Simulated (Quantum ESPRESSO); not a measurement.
Band-structure run of LiYHg (part 1 of 2)

System: LiYHg (P-6m2, 3 atoms in the cell).
Method: Kohn-Sham DFT of a periodic cell, LDA, PseudoDojo 0.4.1 SR LDA stringent, no spin polarisation (Quantum ESPRESSO 7.5).

The structure was made by swapping elements on the sites of another compound; it need not be a known phase.

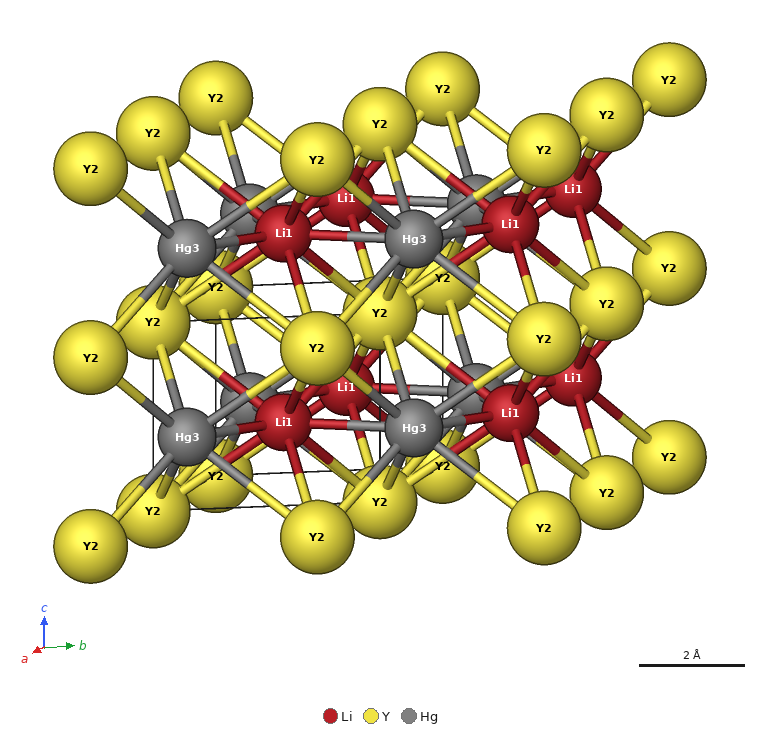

*The input geometry (ball-and-stick view of the cell of the calculation, repeated 2 × 2 × 2, seen slightly off an axis; atoms are numbered from 1 in the order of the input). An atom can appear more than once, as a periodic image.*

### Input
```
&CONTROL
  calculation = 'scf'
  prefix = 'pwscf'
  outdir = './tmp'
  pseudo_dir = './pseudo'
  tprnfor = .true.
  tstress = .true.
  disk_io = 'low'
/
&SYSTEM
  ibrav = 0
  nat = 3
  ntyp = 3
  ecutwfc = 96
  nbnd = 25
  occupations = 'smearing'
  smearing = 'mv'
  degauss = 0.01469973
/
&ELECTRONS
  conv_thr = 6d-10
  electron_maxstep = 120
  mixing_beta = 0.5
/
ATOMIC_SPECIES
Li     6.9400 Li.upf
Y     88.9058 Y.upf
Hg   200.5920 Hg.upf
CELL_PARAMETERS angstrom
   4.4630714500    0.0000000000    0.0000000000
  -2.2315357300    3.8651332600    0.0000000000
   0.0000000000    0.0000000000    3.6421121300
ATOMIC_POSITIONS crystal
Li     0.3333333300    0.6666666700    0.5000000000
Y      0.0000000000    0.0000000000    0.0000000000
Hg     0.6666666700    0.3333333300    0.5000000000
K_POINTS automatic
7 7 7 0 0 0
```

### File bands.in
```
&CONTROL
  calculation = 'bands'
  prefix = 'pwscf'
  outdir = './tmp'
  pseudo_dir = './pseudo'
  disk_io = 'low'
  verbosity = 'high'
/
&SYSTEM
  ibrav = 0
  nat = 3
  ntyp = 3
  ecutwfc = 96
  nbnd = 25
  occupations = 'smearing'
  smearing = 'mv'
  degauss = 0.01469973
/
&ELECTRONS
  conv_thr = 1d-08
  electron_maxstep = 120
  mixing_beta = 0.5
  diago_full_acc = .true.
/
ATOMIC_SPECIES
Li     6.9400 Li.upf
Y     88.9058 Y.upf
Hg   200.5920 Hg.upf
CELL_PARAMETERS angstrom
   4.4630714500    0.0000000000    0.0000000000
  -2.2315357300    3.8651332600    0.0000000000
   0.0000000000    0.0000000000    3.6421121300
ATOMIC_POSITIONS crystal
Li     0.3333333300    0.6666666700    0.5000000000
Y      0.0000000000    0.0000000000    0.0000000000
Hg     0.6666666700    0.3333333300    0.5000000000
K_POINTS crystal
60
 0.0000000000  0.0000000000  0.0000000000 1
 0.0833333333  0.0000000000  0.0000000000 1
 0.1666666667  0.0000000000  0.0000000000 1
 0.2500000000  0.0000000000  0.0000000000 1
 0.3333333333  0.0000000000  0.0000000000 1
 0.4166666667  0.0000000000  0.0000000000 1
 0.5000000000  0.0000000000  0.0000000000 1
 0.4444444444  0.1111111111  0.0000000000 1
 0.3888888889  0.2222222222  0.0000000000 1
 0.3333333333  0.3333333333  0.0000000000 1
 0.2857142857  0.2857142857  0.0000000000 1
 0.2380952381  0.2380952381  0.0000000000 1
 0.1904761905  0.1904761905  0.0000000000 1
 0.1428571429  0.1428571429  0.0000000000 1
 0.0952380952  0.0952380952  0.0000000000 1
 0.0476190476  0.0476190476  0.0000000000 1
 0.0000000000  0.0000000000  0.0000000000 1
 0.0000000000  0.0000000000  0.0714285714 1
 0.0000000000  0.0000000000  0.1428571429 1
 0.0000000000  0.0000000000  0.2142857143 1
 0.0000000000  0.0000000000  0.2857142857 1
 0.0000000000  0.0000000000  0.3571428571 1
 0.0000000000  0.0000000000  0.4285714286 1
 0.0000000000  0.0000000000  0.5000000000 1
 0.0714285714  0.0000000000  0.5000000000 1
 0.1428571429  0.0000000000  0.5000000000 1
 0.2142857143  0.0000000000  0.5000000000 1
 0.2857142857  0.0000000000  0.5000000000 1
 0.3571428571  0.0000000000  0.5000000000 1
 0.4285714286  0.0000000000  0.5000000000 1
 0.5000000000  0.0000000000  0.5000000000 1
 0.4444444444  0.1111111111  0.5000000000 1
 0.3888888889  0.2222222222  0.5000000000 1
 0.3333333333  0.3333333333  0.5000000000 1
 0.2962962963  0.2962962963  0.5000000000 1
 0.2592592593  0.2592592593  0.5000000000 1
 0.2222222222  0.2222222222  0.5000000000 1
 0.1851851852  0.1851851852  0.5000000000 1
 0.1481481481  0.1481481481  0.5000000000 1
 0.1111111111  0.1111111111  0.5000000000 1
 0.0740740741  0.0740740741  0.5000000000 1
 0.0370370370  0.0370370370  0.5000000000 1
 0.0000000000  0.0000000000  0.5000000000 1
 0.5000000000  0.0000000000  0.5000000000 1
 0.5000000000  0.0000000000  0.4375000000 1
 0.5000000000  0.0000000000  0.3750000000 1
 0.5000000000  0.0000000000  0.3125000000 1
 0.5000000000  0.0000000000  0.2500000000 1
 0.5000000000  0.0000000000  0.1875000000 1
 0.5000000000  0.0000000000  0.1250000000 1
 0.5000000000  0.0000000000  0.0625000000 1
 0.5000000000  0.0000000000  0.0000000000 1
 0.3333333333  0.3333333333  0.0000000000 1
 0.3333333333  0.3333333333  0.0714285714 1
 0.3333333333  0.3333333333  0.1428571429 1
 0.3333333333  0.3333333333  0.2142857143 1
 0.3333333333  0.3333333333  0.2857142857 1
 0.3333333333  0.3333333333  0.3571428571 1
 0.3333333333  0.3333333333  0.4285714286 1
 0.3333333333  0.3333333333  0.5000000000 1
```

Launch command:
```bash
OMP_NUM_THREADS=1 pw.x -in pw.in > pw.out
OMP_NUM_THREADS=1 pw.x -in bands.in > bands.out
```

### Log
```
This program is part of the open-source Quantum ESPRESSO suite
     for quantum simulation of materials; please cite
         "P. Giannozzi et al., J. Phys.:Condens. Matter 21 395502 (2009);
         "P. Giannozzi et al., J. Phys.:Condens. Matter 29 465901 (2017);
         "P. Giannozzi et al., J. Chem. Phys. 152 154105 (2020);
          URL
     in publications or presentations arising from this work. More details at

     Message from routine setup:
     using ibrav=0 with symmetry is DISCOURAGED, use correct ibrav instead

     G-vector sticks info
     --------------------
     sticks:   dense  smooth     PW     G-vecs:    dense   smooth      PW
     Sum        1891    1891    517                53989    53989    7991

     Using Slab Decomposition

     bravais-lattice index     =            0
     lattice parameter (alat)  =       8.4340  a.u.
     unit-cell volume          =     423.9828 (a.u.)^3
     number of atoms/cell      =            3
     number of atomic types    =            3
     number of electrons       =        34.00
     number of Kohn-Sham states=           25
     kinetic-energy cutoff     =      96.0000  Ry
     charge density cutoff     =     384.0000  Ry
     scf convergence threshold =      6.0E-10
     mixing beta               =       0.5000
     number of iterations used =            8  plain     mixing
     Exchange-correlation= SLA  PW   NOGX NOGC
                           (   1   4   0   0   0   0   0)

     celldm(1)=   8.433983  celldm(2)=   0.000000  celldm(3)=   0.000000
     celldm(4)=   0.000000  celldm(5)=   0.000000  celldm(6)=   0.000000

     crystal axes: (cart. coord. in units of alat)
               a(1) = (   1.000000   0.000000   0.000000 )
               a(2) = (  -0.500000   0.866025   0.000000 )
               a(3) = (   0.000000   0.000000   0.816055 )

     reciprocal axes: (cart. coord. in units 2 pi/alat)
               b(1) = (  1.000000  0.577350 -0.000000 )
               b(2) = (  0.000000  1.154701  0.000000 )
               b(3) = (  0.000000 -0.000000  1.225407 )

     PseudoPot. # 1 for Li read from file:
     Li.upf
     Pseudo is Norm-conserving, Zval =  3.0
     Generated using ONCVPSP code by D. R. Hamann
     Using radial grid of 1944 points,  4 beta functions with:
                l(1) =   0
                l(2) =   0
                l(3) =   1
                l(4) =   1

     PseudoPot. # 2 for Y  read from file:
     Y.upf
     Pseudo is Norm-conserving + core correction, Zval = 11.0
     Generated using ONCVPSP code by D. R. Hamann
     Using radial grid of 1724 points,  6 beta functions with:
                l(1) =   0
                l(2) =   0
                l(3) =   1
                l(4) =   1
                l(5) =   2
                l(6) =   2

     PseudoPot. # 3 for Hg read from file:
     Hg.upf
     Pseudo is Norm-conserving + core correction, Zval = 20.0
     Generated using ONCVPSP code by D. R. Hamann
     Using radial grid of 1232 points,  7 beta functions with:
                l(1) =   0
                l(2) =   0
                l(3) =   1
                l(4) =   1
                l(5) =   2
                l(6) =   2
                l(7) =   3

     atomic species   valence    mass     pseudopotential
     Li                3.00     6.94000     Li( 1.00)
     Y                11.00    88.90580     Y ( 1.00)
     Hg               20.00   200.59200     Hg( 1.00)

     12 Sym. Ops. (no inversion) found

   Cartesian axes

     site n.     atom                  positions (alat units)
         1        Li     tau(   1) = (  -0.0000000   0.5773503   0.4080275  )
         2        Y      tau(   2) = (   0.0000000   0.0000000   0.0000000  )
         3        Hg     tau(   3) = (   0.5000000   0.2886751   0.4080275  )

     number of k points=    32  Marzari-Vanderbilt smearing, width (Ry)=  0.0147
                       cart. coord. in units 2pi/alat
        k(    1) = (   0.0000000   0.0000000   0.0000000), wk =   0.0058309
        k(    2) = (   0.0000000   0.0000000   0.1750582), wk =   0.0116618
        k(    3) = (   0.0000000   0.0000000   0.3501164), wk =   0.0116618
        k(    4) = (   0.0000000   0.0000000   0.5251746), wk =   0.0116618
        k(    5) = (   0.0000000   0.1649572   0.0000000), wk =   0.0349854
        k(    6) = (   0.0000000   0.1649572   0.1750582), wk =   0.0699708
        k(    7) = (   0.0000000   0.1649572   0.3501164), wk =   0.0699708
        k(    8) = (   0.0000000   0.1649572   0.5251746), wk =   0.0699708
        k(    9) = (   0.0000000   0.3299144   0.0000000), wk =   0.0349854
        k(   10) = (   0.0000000   0.3299144   0.1750582), wk =   0.0699708
        k(   11) = (   0.0000000   0.3299144   0.3501164), wk =   0.0699708
        k(   12) = (   0.0000000   0.3299144   0.5251746), wk =   0.0699708
        k(   13) = (   0.0000000   0.4948717   0.0000000), wk =   0.0349854
        k(   14) = (   0.0000000   0.4948717   0.1750582), wk =   0.0699708
        k(   15) = (   0.0000000   0.4948717   0.3501164), wk =   0.0699708
        k(   16) = (   0.0000000   0.4948717   0.5251746), wk =   0.0699708
        k(   17) = (   0.1428571   0.2474358   0.0000000), wk =   0.0349854
        k(   18) = (   0.1428571   0.2474358   0.1750582), wk =   0.0699708
        k(   19) = (   0.1428571   0.2474358   0.3501164), wk =   0.0699708
        k(   20) = (   0.1428571   0.2474358   0.5251746), wk =   0.0699708
        k(   21) = (   0.1428571   0.4123930   0.0000000), wk =   0.0699708
        k(   22) = (   0.1428571   0.4123930   0.1750582), wk =   0.1399417
        k(   23) = (   0.1428571   0.4123930   0.3501164), wk =   0.1399417
        k(   24) = (   0.1428571   0.4123930   0.5251746), wk =   0.1399417
        k(   25) = (   0.1428571   0.5773503   0.0000000), wk =   0.0349854
        k(   26) = (   0.1428571   0.5773503   0.1750582), wk =   0.0699708
        k(   27) = (   0.1428571   0.5773503   0.3501164), wk =   0.0699708
        k(   28) = (   0.1428571   0.5773503   0.5251746), wk =   0.0699708
        k(   29) = (   0.2857143   0.4948717   0.0000000), wk =   0.0349854
        k(   30) = (   0.2857143   0.4948717   0.1750582), wk =   0.0699708
        k(   31) = (   0.2857143   0.4948717   0.3501164), wk =   0.0699708
        k(   32) = (   0.2857143   0.4948717   0.5251746), wk =   0.0699708

     Dense  grid:    53989 G-vectors     FFT dimensions: (  54,  54,  45)

     Initial potential from superposition of free atoms

     starting charge      33.9915, renormalised to      34.0000
     Starting wfcs are   22 randomized atomic wfcs +    3 random wfcs

     Self-consistent Calculation

     iteration #  1     ecut=    96.00 Ry     beta= 0.50
     Davidson diagonalization with overlap
     ethr =  1.00E-02,  avg # of iterations =  3.9

     Threshold (ethr) on eigenvalues was too large:
     Diagonalizing with lowered threshold

     Davidson diagonalization with overlap
     ethr =  4.71E-04,  avg # of iterations =  1.5

     total energy              =    -429.62091843 Ry
     estimated scf accuracy    <       0.16537232 Ry

     iteration #  2     ecut=    96.00 Ry     beta= 0.50
     Davidson diagonalization with overlap
     ethr =  4.86E-04,  avg # of iterations =  2.1

     total energy              =    -429.66439968 Ry
     estimated scf accuracy    <       0.03276914 Ry

     iteration #  3     ecut=    96.00 Ry     beta= 0.50
     Davidson diagonalization with overlap
     ethr =  9.64E-05,  avg # of iterations =  2.9

     total energy              =    -429.67125641 Ry
     estimated scf accuracy    <       0.00092817 Ry

     iteration #  4     ecut=    96.00 Ry     beta= 0.50
     Davidson diagonalization with overlap
     ethr =  2.73E-06,  avg # of iterations =  5.2

     total energy              =    -429.67129333 Ry
     estimated scf accuracy    <       0.00012341 Ry

     iteration #  5     ecut=    96.00 Ry     beta= 0.50
     Davidson diagonalization with overlap
     ethr =  3.63E-07,  avg # of iterations =  1.1

     total energy              =    -429.67129982 Ry
     estimated scf accuracy    <       0.00000222 Ry

     iteration #  6     ecut=    96.00 Ry     beta= 0.50
     Davidson diagonalization with overlap
     ethr =  6.52E-09,  avg # of iterations =  2.2

     total energy              =    -429.67130004 Ry
     estimated scf accuracy    <       0.00000023 Ry

     iteration #  7     ecut=    96.00 Ry     beta= 0.50
     Davidson diagonalization with overlap
     ethr =  6.83E-10,  avg # of iterations =  2.0

     total energy              =    -429.67130006 Ry
     estimated scf accuracy    <          5.8E-09 Ry

     iteration #  8     ecut=    96.00 Ry     beta= 0.50
     Davidson diagonalization with overlap
     ethr =  1.71E-11,  avg # of iterations =  2.4

     End of self-consistent calculation

          k = 0.0000 0.0000 0.0000 (  6699 PWs)   bands (ev):

  -104.5652 -52.7322 -52.7322 -52.7263 -33.2962 -31.5630 -11.6125 -11.6125
   -11.4251   3.5795   3.7830   3.7830   3.9323   4.0336   4.0336  11.0157
    11.0157  11.5780  14.5895  14.5895  15.4146  15.4465  16.7405  16.7405
    18.9299
```

The LDA band structure behind this (3 atoms in its input) took 70 s on one thread of AMD EPYC 9R14 (Zen 4). The host was shared with other jobs.
